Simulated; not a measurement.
# Cd_Zn in ZnS (F-43m), charge +1

One charge state (+1) of a substitutional impurity in ZnS (F-43m), run in a cell of 54 host atoms with 1 Zn taken out and 1 Cd put in.

Main program and level: unnamed code; plane-wave PAW DFT, r2SCAN; relaxation and single points of a defect supercell at fixed charge in a uniform background.

**1. The structure**

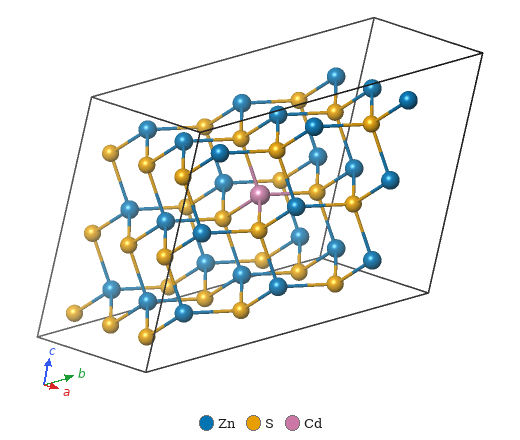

The starting structure, seen slightly off an axis (zinc blue, sulfur orange, cadmium pink).

The cell holds 54 atoms: 26 Zn, 27 S and 1 Cd. Its edges and angles: a = 11.435 Å, b = 11.435 Å, c = 11.435 Å, α = 60.0°, β = 60.0°, γ = 60.0°. It derives from ZnS (space group F-43m). Nearest the centre at fractional (0.667, 0.333, 0.667): Cd47 at 0.00 Å, S22 at 2.33 Å, S40 at 2.33 Å, S24 at 2.33 Å, S28 at 2.33 Å, Zn43 at 3.81 Å, Zn35 at 3.81 Å, Zn11 at 3.81 Å. The cell carries charge +1.

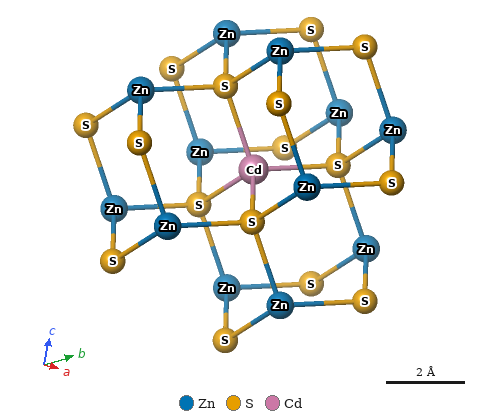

The atoms within 5 Å of the centre.

Known beforehand: the electronic dielectric constant, 6.09, and the static one, 9.21, computed on the host (DFPT, PBEsol, on the r2SCAN cell), and a cell off the functional's own equilibrium shifts the ionic part.

The cell's shortest repeat is 11.4 Å.

The run is spin-polarised, with the moment locked to 1 μB.

**2. Relaxation, r2SCAN**

Random displacements of about 0.05 Å break the site symmetry at the start, so that the relaxation can reach a distorted minimum if there is one. Forces are taken at one point at (¼, ¼, ¼). The cell holds 1 electron fewer than the neutral one, with a uniform background that keeps it neutral on the whole. The electron count is odd, so at least one spin is unpaired; this run locks the moment at 1 μB.

Input file qp1_M1.relax/input.yaml:

```yaml
crystal:
  lattice:
    - [0.0, 8.08548368, 8.08548368]
    - [8.08548368, 0.0, 8.08548368]
    - [8.08548368, 8.08548368, 0.0]
  atoms:
    - { symbol: Zn, position: [0.0, 0.0, 0.0] }
    - { symbol: S, position: [0.25, 0.25, 0.25] }
    - { symbol: Zn, position: [0.0, 0.0, 0.33333333] }
    - { symbol: S, position: [0.25, 0.25, 0.58333333] }
    - { symbol: Zn, position: [0.0, 0.0, 0.66666667] }
    - { symbol: S, position: [0.25, 0.25, 0.91666667] }
    - { symbol: Zn, position: [0.0, 0.33333333, 0.0] }
    - { symbol: S, position: [0.25, 0.58333333, 0.25] }
    - { symbol: Zn, position: [0.0, 0.33333333, 0.33333333] }
    - { symbol: S, position: [0.25, 0.58333333, 0.58333333] }
    - { symbol: Zn, position: [0.0, 0.33333333, 0.66666667] }
    - { symbol: S, position: [0.25, 0.58333333, 0.91666667] }
    - { symbol: Zn, position: [0.0, 0.66666667, 0.0] }
    - { symbol: S, position: [0.25, 0.91666667, 0.25] }
    - { symbol: Zn, position: [0.0, 0.66666667, 0.33333333] }
    - { symbol: S, position: [0.25, 0.91666667, 0.58333333] }
    - { symbol: Zn, position: [0.0, 0.66666667, 0.66666667] }
    - { symbol: S, position: [0.25, 0.91666667, 0.91666667] }
    - { symbol: Zn, position: [0.33333333, 0.0, 0.0] }
    - { symbol: S, position: [0.58333333, 0.25, 0.25] }
    - { symbol: Zn, position: [0.33333333, 0.0, 0.33333333] }
    - { symbol: S, position: [0.58333333, 0.25, 0.58333333] }
    - { symbol: Zn, position: [0.33333333, 0.0, 0.66666667] }
    - { symbol: S, position: [0.58333333, 0.25, 0.91666667] }
    - { symbol: Zn, position: [0.33333333, 0.33333333, 0.0] }
    - { symbol: S, position: [0.58333333, 0.58333333, 0.25] }
    - { symbol: Zn, position: [0.33333333, 0.33333333, 0.33333333] }
    - { symbol: S, position: [0.58333333, 0.58333333, 0.58333333] }
    - { symbol: Zn, position: [0.33333333, 0.33333333, 0.66666667] }
    - { symbol: S, position: [0.58333333, 0.58333333, 0.91666667] }
    - { symbol: Zn, position: [0.33333333, 0.66666667, 0.0] }
    - { symbol: S, position: [0.58333333, 0.91666667, 0.25] }
    - { symbol: Zn, position: [0.33333333, 0.66666667, 0.33333333] }
    - { symbol: S, position: [0.58333333, 0.91666667, 0.58333333] }
    - { symbol: Zn, position: [0.33333333, 0.66666667, 0.66666667] }
    - { symbol: S, position: [0.58333333, 0.91666667, 0.91666667] }
    - { symbol: Zn, position: [0.66666667, 0.0, 0.0] }
    - { symbol: S, position: [0.91666667, 0.25, 0.25] }
    - { symbol: Zn, position: [0.66666667, 0.0, 0.33333333] }
    - { symbol: S, position: [0.91666667, 0.25, 0.58333333] }
    - { symbol: Zn, position: [0.66666667, 0.0, 0.66666667] }
    - { symbol: S, position: [0.91666667, 0.25, 0.91666667] }
    - { symbol: Zn, position: [0.66666667, 0.33333333, 0.0] }
    - { symbol: S, position: [0.91666667, 0.58333333, 0.25] }
    - { symbol: Zn, position: [0.66666667, 0.33333333, 0.33333333] }
    - { symbol: S, position: [0.91666667, 0.58333333, 0.58333333] }
    - { symbol: Cd, position: [0.66666667, 0.33333333, 0.66666667] }
    - { symbol: S, position: [0.91666667, 0.58333333, 0.91666667] }
    - { symbol: Zn, position: [0.66666667, 0.66666667, 0.0] }
    - { symbol: S, position: [0.91666667, 0.91666667, 0.25] }
    - { symbol: Zn, position: [0.66666667, 0.66666667, 0.33333333] }
    - { symbol: S, position: [0.91666667, 0.91666667, 0.58333333] }
    - { symbol: Zn, position: [0.66666667, 0.66666667, 0.66666667] }
    - { symbol: S, position: [0.91666667, 0.91666667, 0.91666667] }
  host:
    repeats: [3, 3, 3]
    atoms:
      - { symbol: Zn, position: [0.0, 0.0, 0.0] }
      - { symbol: S, position: [0.75, 0.75, 0.75] }
total_charge: 1
basis:
  ecutwfc: 500
  xc_grid: 2
hamiltonian:
  xc: r2scan
  pseudopotentials: { kind: paw, paw: { folder: soft_1 } }
kpoints:
  mp_grid: { grid: [1, 1, 1], shift: [0.25, 0.25, 0.25] }
magnetization:
  spin_polarized: true
  initial_magnetization: 1
  spin_locking: { lock_magnetization: hard }
scf:
  occupations: { method: fixed }
  max_iter: 80
output:
  forces: true
  charged_corrections:
    epsilon: 6.09
    static_epsilon: 9.21
    defect_position: [0.666667, 0.333333, 0.666667]
relax:
  f_tol: 0.02
  max_steps: 80
  random_displacement: { amplitude: 0.05, seed: 275 }
checkpoint:
  write: "../qp1_M1.relax.run"
  compress: false
  write_wavefunctions: true
  write_every: 100000
```

On the command line:

```console
> dft run input.yaml --threads 4 --pin off --max-ram 15073MiB --backend cpu --events-out ev --progress --plain --runs-dir out
```

Numbers of over 12 decimals in the logs are rounded to 6 here.

What it wrote:

```text
[... repeated set-up lines and file paths are left out, and long positions are rounded to six places ...]
Warning: This run holds its total moment fixed (magnetization.spin_locking.lock_magnetization: hard) and mixes its density by anderson or broyden (scf.mixing.algorithm, typed or taken by auto). [...]
Engine: dft, aarch64-unknown-linux-gnu
Pseudopotentials: kind: paw
Pseudopotential: Zn, paw, valence charge 12, recommended cutoff 500 eV (meta_gga), soft_1/Zn.paw
Pseudopotential: S, paw, valence charge 6, recommended cutoff 500 eV (meta_gga), soft_1/S.paw
Pseudopotential: Cd, paw, valence charge 20, recommended cutoff 500 eV (meta_gga), soft_1/Cd.paw
Functional definition: r2SCAN
  parameter k0 = 0.174
  parameter k1 = 0.065
  parameter a1 = 4.9479
  exchange = r2scan_x(k0 = k0, k1 = k1, a1 = a1)
  correlation = r2scan_c
Crystal: 54 atoms, lattice volume = 1057.178 Å³
Basis set: ecut = 500 eV, 26813 PW (Γ), exchange–correlation on 180×180×180 points (8 copies of the dense FFT grid, shifted against one another)
Bands: 301, of which v1, the nominal top of the filled ones, is band 247 counted from 1 (246 counted from 0)
Symmetry: 1 space group operations
k-points: 1
Non-local potential: Zn, projectors of the file, l = 0: 2, l = 1: 2, l = 2: 3, l = 3: 1
Non-local potential: S, projectors of the file, l = 0: 2, l = 1: 2, l = 2: 1
Non-local potential: Cd, projectors of the file, l = 0: 3, l = 1: 2, l = 2: 2, l = 3: 1
PAW form: soft (Blöchl's): semilocal exchange-correlation on the pseudo side does not see the compensation charge
PAW frozen core: Zn, regenerated for the run's functional (the file was generated under x = pbe(κ = 0.804, μ = 0.219515), c = pbe(β = 0.066725))
PAW frozen core: S, regenerated for the run's functional (the file was generated under x = pbe(κ = 0.804, μ = 0.219515), c = pbe(β = 0.066725))
PAW frozen core: Cd, regenerated for the run's functional (the file was generated under x = pbe(κ = 0.804, μ = 0.219515), c = pbe(β = 0.066725))
PAW one-centre angular grid: Zn, 590 points (default); XC on 160 Gauss nodes
PAW one-centre angular grid: S, 302 points (default); XC on 160 Gauss nodes
PAW one-centre angular grid: Cd, 590 points (default); XC on 160 Gauss nodes
Initial density: superposition of atomic densities (chi_scale 0.1, normalization cell, long waves kept (reshape's long-wave potential 0.07 eV rms))
Starting moments: Σ|m| = 1 μB on 54 of 54 sites
Initial wavefunctions: pseudopotential atomic-orbital guess
Functional: x = r2scan, c = r2scan; τ floored in thin density (d = 2e-4 eV/Å³)
SCF iter   1: F=—  HF=-119250.126144 eV  |F-HF|=—  |Δ(HF+E_count)|=         —  Δρ=3.06e-2 (↑2.92e-2 ↓3.06e-2)  dr2=2.07e1  dr2_τ=1.01e-1  dr2_m=1.62e-2  M=1.000 μB ∫|m|=1.030 μB  β_m=1.20  ethr=3.10e-3  ⟨swp⟩=5.0  Hψ=2196  notcnv=0  defer=100
preconditioner: auto → Resta (q_TF=auto, 2.403 Å⁻¹)  ε∞=5.3  [insulator: Δε(μ)=0.014 eV  Ē_g=12.064 eV  n_scr=258 (ndim 8)  ℏωp=25.2 eV  f_vac=0.000  ε∞_Penn≈5.3]
spin=Collinear: Resta preconditioning applied to the charge; magnetization (m = ρ↑ − ρ↓) channel mixes plain (no charge-response kernel on spin).
SCF iter   2: F=—  HF=-119247.361782 eV  |F-HF|=—  |Δ(HF+E_count)|=    2.76e0  Δρ=1.68e-2 (↑1.68e-2 ↓1.64e-2)  dr2=7.48e0  dr2_τ=1.73e-2  dr2_m=8.86e-4  M=1.000 μB ∫|m|=1.179 μB  β_m=1.20  ethr=3.10e-3  ⟨swp⟩=2.0  Hψ=1054  notcnv=0  defer=103  κ⁻¹=1.0e0(r=1)
SCF iter   3: F=—  HF=-119247.034829 eV  |F-HF|=—  |Δ(HF+E_count)|=   3.27e-1  Δρ=5.93e-3 (↑5.85e-3 ↓5.93e-3)  dr2=1.33e0  dr2_τ=3.44e-3  dr2_m=1.60e-3  M=1.000 μB ∫|m|=1.222 μB  β_m=1.20  ethr=1.52e-3  ⟨swp⟩=2.0  Hψ=936  notcnv=0  defer=105  κ⁻¹=2.5e-2(r=2)
SCF iter   4: F=—  HF=-119247.031961 eV  |F-HF|=—  |Δ(HF+E_count)|=   2.87e-3  Δρ=2.35e-3 (↑1.98e-3 ↓2.35e-3)  dr2=1.63e-1  dr2_τ=1.17e-3  dr2_m=2.30e-3  M=1.000 μB ∫|m|=1.189 μB  β_m=1.20  ethr=2.70e-4  ⟨swp⟩=2.0  Hψ=1092  notcnv=0  defer=105  κ⁻¹=9.2e-3(r=3)
SCF iter   5: F=—  HF=-119247.098962 eV  |F-HF|=—  |Δ(HF+E_count)|=   6.70e-2  Δρ=1.71e-3 (↑1.71e-3 ↓1.58e-3)  dr2=6.49e-2  dr2_τ=2.86e-4  dr2_m=2.38e-4  M=1.000 μB ∫|m|=1.194 μB  β_m=1.20  ethr=3.30e-5  ⟨swp⟩=2.0  Hψ=1001  notcnv=0  defer=105  κ⁻¹=2.7e-3(r=4)
SCF iter   6: F=—  HF=-119247.102025 eV  |F-HF|=—  |Δ(HF+E_count)|=   3.06e-3  Δρ=9.17e-4 (↑7.59e-4 ↓9.17e-4)  dr2=1.81e-2  dr2_τ=6.32e-5  dr2_m=1.24e-4  M=1.000 μB ∫|m|=1.198 μB  β_m=1.20  ethr=1.32e-5  ⟨swp⟩=2.0  Hψ=1002  notcnv=0  defer=105  κ⁻¹=4.8e-4(r=5)
SCF iter   7: F=—  HF=-119247.099161 eV  |F-HF|=—  |Δ(HF+E_count)|=   2.86e-3  Δρ=4.11e-4 (↑4.11e-4 ↓3.89e-4)  dr2=4.36e-3  dr2_τ=1.96e-5  dr2_m=1.97e-5  M=1.000 μB ∫|m|=1.199 μB  β_m=1.20  ethr=3.68e-6  ⟨swp⟩=2.0  Hψ=664  notcnv=0  defer=105  κ⁻¹=1.9e-4(r=6)
SCF iter   8: F=—  HF=-119247.099783 eV  |F-HF|=—  |Δ(HF+E_count)|=   6.22e-4  Δρ=1.89e-4 (↑1.89e-4 ↓1.66e-4)  dr2=5.82e-4  dr2_τ=4.90e-6  dr2_m=3.29e-5  M=1.000 μB ∫|m|=1.200 μB  β_m=1.20  ethr=8.85e-7  ⟨swp⟩=2.0  Hψ=1003  notcnv=0  defer=105  κ⁻¹=3.1e-5(r=7)
SCF iter   9: F=—  HF=-119247.100740 eV  |F-HF|=—  |Δ(HF+E_count)|=   9.58e-4  Δρ=2.16e-4 (↑1.27e-4 ↓2.16e-4)  dr2=5.40e-4  dr2_τ=2.71e-6  dr2_m=6.89e-5  M=1.000 μB ∫|m|=1.200 μB  β_m=1.20  ethr=1.18e-7  ⟨swp⟩=2.0  Hψ=997  notcnv=0  defer=105  κ⁻¹=5.6e-6(r=8)
SCF iter  10: F=—  HF=-119247.100803 eV  |F-HF|=—  |Δ(HF+E_count)|=   6.24e-5  Δρ=2.14e-4 (↑1.15e-4 ↓2.14e-4)  dr2=5.34e-4  dr2_τ=2.49e-6  dr2_m=6.61e-5  M=1.000 μB ∫|m|=1.199 μB  β_m=1.20  ethr=1.10e-7  ⟨swp⟩=1.0  Hψ=506  notcnv=0  defer=105  κ⁻¹=2.5e-7(r=8)
SCF iter  11: F=—  HF=-119247.100781 eV  |F-HF|=—  |Δ(HF+E_count)|=   2.14e-5  Δρ=2.26e-4 (↑1.09e-4 ↓2.26e-4)  dr2=5.66e-4  dr2_τ=2.45e-6  dr2_m=8.25e-5  M=1.000 μB ∫|m|=1.199 μB  β_m=1.20  ethr=1.08e-7  ⟨swp⟩=1.0  Hψ=506  notcnv=0  defer=105  κ⁻¹=1.3e-6(r=8)
SCF iter  12: F=—  HF=-119247.100916 eV  |F-HF|=—  |Δ(HF+E_count)|=   1.35e-4  Δρ=1.03e-4 (↑9.84e-5 ↓1.03e-4)  dr2=1.97e-4  dr2_τ=1.13e-6  dr2_m=5.90e-6  M=1.000 μB ∫|m|=1.201 μB  β_m=1.20  ethr=1.08e-7  ⟨swp⟩=2.5  Hψ=1200  notcnv=0  defer=105  κ⁻¹=2.0e-5(r=8)
SCF iter  13: F=—  HF=-119247.101188 eV  |F-HF|=—  |Δ(HF+E_count)|=   2.72e-4  Δρ=1.11e-4 (↑4.85e-5 ↓1.11e-4)  dr2=1.30e-4  dr2_τ=7.54e-7  dr2_m=2.21e-5  M=1.000 μB ∫|m|=1.206 μB  β_m=1.20  ethr=4.00e-8  ⟨swp⟩=3.5  Hψ=1504  notcnv=0  defer=105  κ⁻¹=5.4e-5(r=8)
SCF iter  14: F=—  HF=-119247.101273 eV  |F-HF|=—  |Δ(HF+E_count)|=   8.48e-5  Δρ=5.51e-5 (↑4.05e-5 ↓5.51e-5)  dr2=6.27e-5  dr2_τ=1.75e-7  dr2_m=2.35e-6  M=1.000 μB ∫|m|=1.201 μB  β_m=1.20  ethr=2.63e-8  ⟨swp⟩=2.0  Hψ=990  notcnv=0  defer=105  κ⁻¹=1.4e-4(r=8)
[...]
SCF iter   7: F=—  HF=-119248.314808 eV  |F-HF|=—  |Δ(HF+E_count)|=   8.18e-7  Δρ=1.05e-5 (↑1.91e-6 ↓1.05e-5)  dr2=6.75e-7  dr2_τ=5.68e-9  dr2_m=3.02e-7  M=1.000 μB ∫|m|=1.203 μB  β_m=1.20  ethr=5.70e-10  ⟨swp⟩=2.0  Hψ=964  notcnv=0  defer=103  κ⁻¹=2.1e-5(r=6)
SCF iter   8: F=—  HF=-119248.314809 eV  |F-HF|=—  |Δ(HF+E_count)|=   8.98e-7  Δρ=8.78e-6 (↑1.26e-6 ↓8.78e-6)  dr2=5.18e-7  dr2_τ=3.84e-9  dr2_m=1.97e-7  M=1.000 μB ∫|m|=1.203 μB  β_m=1.20  ethr=1.37e-10  ⟨swp⟩=2.0  Hψ=991  notcnv=0  defer=103  κ⁻¹=1.8e-5(r=7)
SCF iter   9: F=—  HF=-119248.314810 eV  |F-HF|=—  |Δ(HF+E_count)|=   9.95e-7  Δρ=4.18e-6 (↑9.26e-7 ↓4.18e-6)  dr2=1.40e-7  dr2_τ=1.11e-9  dr2_m=4.47e-8  M=1.000 μB ∫|m|=1.203 μB  β_m=1.20  ethr=1.05e-10  ⟨swp⟩=3.0  Hψ=1443  notcnv=0  defer=103  κ⁻¹=7.3e-6(r=8)
SCF iter  10: F=—  HF=-119248.314810 eV  |F-HF|=—  |Δ(HF+E_count)|=   2.34e-7  Δρ=1.92e-6 (↑8.21e-7 ↓1.92e-6)  dr2=4.71e-8  dr2_τ=2.55e-10  dr2_m=7.35e-9  M=1.000 μB ∫|m|=1.202 μB  β_m=1.20  ethr=2.03e-11  ⟨swp⟩=4.5  Hψ=2145  notcnv=0  κ⁻¹=2.8e-4(r=8)
SCF iter  11: F=—  HF=-119248.314810 eV  |F-HF|=—  |Δ(HF+E_count)|=   4.24e-8  Δρ=7.88e-7 (↑4.44e-7 ↓7.88e-7)  dr2=9.39e-9  dr2_τ=6.94e-11  dr2_m=1.23e-9  M=1.000 μB ∫|m|=1.202 μB  β_m=1.20  ethr=9.55e-12  ⟨swp⟩=4.0  Hψ=2045  notcnv=0  κ⁻¹=2.5e-4(r=8)
SCF iter  12: F=-119248.314810 eV  HF=-119248.314810 eV  |F-HF|=2.04e-10  |Δ(HF+E_count)|=   8.13e-9  Δρ=1.75e-7 (↑1.52e-7 ↓1.75e-7)  dr2=1.13e-9  dr2_τ=6.55e-12  dr2_m=2.43e-11  M=1.000 μB ∫|m|=1.202 μB  ethr=1.90e-12  ⟨swp⟩=4.0  Hψ=1669  notcnv=0
SCF 7 converged in 12 iterations: F = -119248.314810 eV  dr2 = 1.13e-9
relax step   7: F+E_penalty+E_count = -119248.31481007 eV  Δ(F+E_penalty+E_count) = -2.319e-5 eV  max|allowed force component| = 1.696e-3 eV/Å  Δτ_max = 0.0035 Å  (12 SCF iters, accepted)
NSCF: frozen V_eff on 1 k-points
the band table was solved once a step of the walk had ended and its energy, with any forces and stress, was formed, with the checks that follow a solve (2669 applications of the Hamiltonian). They found nothing against the state; [...]
iter 1 solved again at ethr=1.00e-12 eV; its pass at ethr=3.10e-3 eV (dr2=1.14e-9 eV) is discarded
SCF iter   1: F=—  HF=-119248.314810 eV  |F-HF|=—  |Δ(HF+E_count)|=         —  Δρ=1.75e-7 (↑1.52e-7 ↓1.75e-7)  dr2=1.13e-9  dr2_τ=6.54e-12  dr2_m=2.42e-11  M=1.000 μB ∫|m|=1.202 μB  β_m=1.20  ethr=1.00e-12  ⟨swp⟩=2.0  Hψ=2171  notcnv=0
SCF iter   2: F=-119248.314810 eV  HF=-119248.314810 eV  |F-HF|=2.91e-11  |Δ(HF+E_count)|=  2.04e-10  Δρ=1.22e-7 (↑1.19e-7 ↓1.22e-7)  dr2=7.17e-10  dr2_τ=2.41e-12  dr2_m=1.27e-12  M=1.000 μB ∫|m|=1.202 μB  ethr=1.00e-12  ⟨swp⟩=2.0  Hψ=946  notcnv=0
SCF 8 converged in 2 iterations: F = -119248.314810 eV  dr2 = 7.17e-10
NSCF: frozen V_eff on 1 k-points
the band table was solved once a step of the walk had ended and its energy, with any forces and stress, was formed, with the checks that follow a solve (1822 applications of the Hamiltonian). They found nothing against the state; [...]
SCF converged after 2 iterations
Stability not checked: this state was not tested for a lower state beside it, because the mixer in use, unlike msr1, does not test its closes by its own steps (another_mixer; see scf.mixing.algorithm and scf.lower_state_search)
Magnetization: 1.0000 μB (247.0000 up, 246.0000 down)
Absolute magnetization: 1.2076 μB (∫|ρ↑−ρ↓|, with the PAW one-centre terms)
Spin contamination: 0.0008 ħ² per cell (⟨S²⟩ above its minimum at these occupations)
Per-site moments (μB) at R_I (Å): [(0.0038538, 0.959133), (0.030010, 0.955971), (0.00373129, 0.958631), [... 51 left out ...]
Free energy (F): -119248.314810 eV
Harris-Foulkes:  -119248.314810 eV  (|F-HF|=2.91e-11)
Internal energy: -119248.314810 eV  (E = F + TS)
E sigma→0 (E₀):  -119248.314810 eV
Fermi energy:    5.730798 (↑ 5.714685, ↓ 5.730798) eV
--- Per-component energies (eV) ---
  E_band       = -534.503657
  E_kinetic    = 7094.161408
  E_local      = -63011.852538  (includes V_loc(G=0)·N_el)
  E_nonlocal   = 22528.024846
  E_hartree    = 24399.180480
  E_xc         = -4229.376314
  E_vxc        = -3949.586991  (∫ρ·V_xc dr)
  E_paw        = -70601.828829  (= ΣΔE_a)
  E_vpaw       = -12189.295292  (= ΣTr[D̂ρ^β])
  E_aug_tail   = 0.001813  (compensation charges beyond the density's cutoff)
  E_vtau       = 195.682377  (kinetic-family band-sum trace: ∫τ·v_τ [+ j·A + Jᵃ·Aᵃ] dr)
  E_ewald      = -35418.349171
  E_core_change = -8.276505  (= ΣΔE_core)
  E_smearing   = -0.000000  (= −TS)
  E_closure    = -0.000000  (closes the sum)
  E_deformation_potential = 12.074007  (in the stress; not in F)
  Σ components = -119248.314810   (vs F -119248.314810, Δ=0.00e0)
--- Forces (eV/Å), atoms counted from 1 ---
  atom   1  Zn    -0.00002670    -0.00072407     0.00001410
  atom   2  S     -0.00037735    -0.00008066     0.00070278
  [... 8 atoms left out ...]
  atom  11  Zn     0.00002982    -0.00013090    -0.00084997
  [... 10 atoms left out ...]
  atom  22  S      0.00050837     0.00126837     0.00045707
  [... 1 atom left out ...]
  atom  24  S      0.00073642     0.00087624    -0.00055618
  atom  25  Zn     0.00049179     0.00036749     0.00001574
  [... 2 atoms left out ...]
  atom  28  S      0.00102863    -0.00036308     0.00173469
  [... 6 atoms left out ...]
  atom  35  Zn     0.00017185     0.00001973     0.00002421
  [... 4 atoms left out ...]
  atom  40  S     -0.00049491     0.00036228     0.00056774
  [... 2 atoms left out ...]
  atom  43  Zn    -0.00055011    -0.00034286    -0.00046101
  [... 3 atoms left out ...]
  atom  47  Cd    -0.00031394    -0.00028306    -0.00072281
  [... 5 atoms left out ...]
  atom  53  Zn    -0.00014961    -0.00014312    -0.00055565
  [... 1 atom left out ...]
  max |Σ_I F_I| component: 2.00e-3 eV/Å
--- Charged-cell corrections in eV (Makov–Payne, q = +1.000 e, ε = 9.210) ---
  F (periodic)     = -119248.314810  (uncorrected; the corrections below are reported, never added to it)
  E_corr1          = +0.221642  (monopole, q²α_M/2εL)
  F Makov-Payne    = -119248.093168  (F + E_corr1; no measured alignment; for a localised charge, not one spread in a band: unchecked)
  no potential alignment in this run, which stands beside a crystal: run the host's input off dft write-host-input, and read the two finished runs by dft place-levels (neither reads a slab, a wire or a sheet, whose cell leaves a vacuum)
--- Band table (eV) ---
  k-point 0 ↑: bands = ["-98.4368", "-58.5995", "-58.5910", "-58.5823", [... 293 left out ...] "12.8758", "13.0679", "13.0737", "13.1131"]
  k-point 0 ↓: bands = ["-98.4282", "-58.5870", "-58.5823", "-58.5787", [... 293 left out ...] "12.8861", "13.0766", "13.0845", "13.1232"]
--- Relaxed structure (7 steps of the walk, 7 accepted, 0 SCFs on fresh bases) ---
  F+E_penalty+E_count = -119248.31481007 eV   max|allowed force component| = 1.696e-3 eV/Å
  atoms:
    - { symbol: Zn, position: [-8.844966074447944e-5, -0.000206, 0.000330] }
    - { symbol: S, position: [0.249903, 0.249700, 0.251591] }
    [... 8 atoms left out ...]
    - { symbol: Zn, position: [0.001729, 0.333780, 0.667469] }
    [... 10 atoms left out ...]
    - { symbol: S, position: [0.577011, 0.243924, 0.578281] }
    [... 1 atom left out ...]
    - { symbol: S, position: [0.577815, 0.244802, 0.934381] }
    - { symbol: Zn, position: [0.330112, 0.333521, 0.002576] }
    [... 2 atoms left out ...]
    - { symbol: S, position: [0.577978, 0.599224, 0.579437] }
    [... 6 atoms left out ...]
    - { symbol: Zn, position: [0.330276, 0.668847, 0.667090] }
    [... 4 atoms left out ...]
    - { symbol: S, position: [0.931801, 0.245081, 0.579566] }
    [... 2 atoms left out ...]
    - { symbol: Zn, position: [0.667270, 0.333790, 0.002485] }
    [... 3 atoms left out ...]
    - { symbol: Cd, position: [0.665247, 0.332269, 0.666754] }
    [... 5 atoms left out ...]
    - { symbol: Zn, position: [0.667280, 0.668426, 0.667470] }
    [... 1 atom left out ...]
```

Elapsed: 10 min, on 4 threads of Arm Neoverse V2, shared host; peak memory 5 GiB; 40 min of CPU time.

[end of part 1 of 2]

[Logs are printed without paths, hosts, clocks, repeated set-up lines and the standing remarks that a program may print on its own settings, such as how far it seeks lower states.]

[Hosts, paths, dates, database ids (printed as entryN), source tags and the programs' standing remarks are cut or masked in the printed files.]

[A defect's name tells the site on which it was built; relaxed atoms can leave that site.]

[For some hosts the program warned that the k-mesh of the response run may be too coarse for force constants and the static dielectric constant; such warnings are not shown here.]
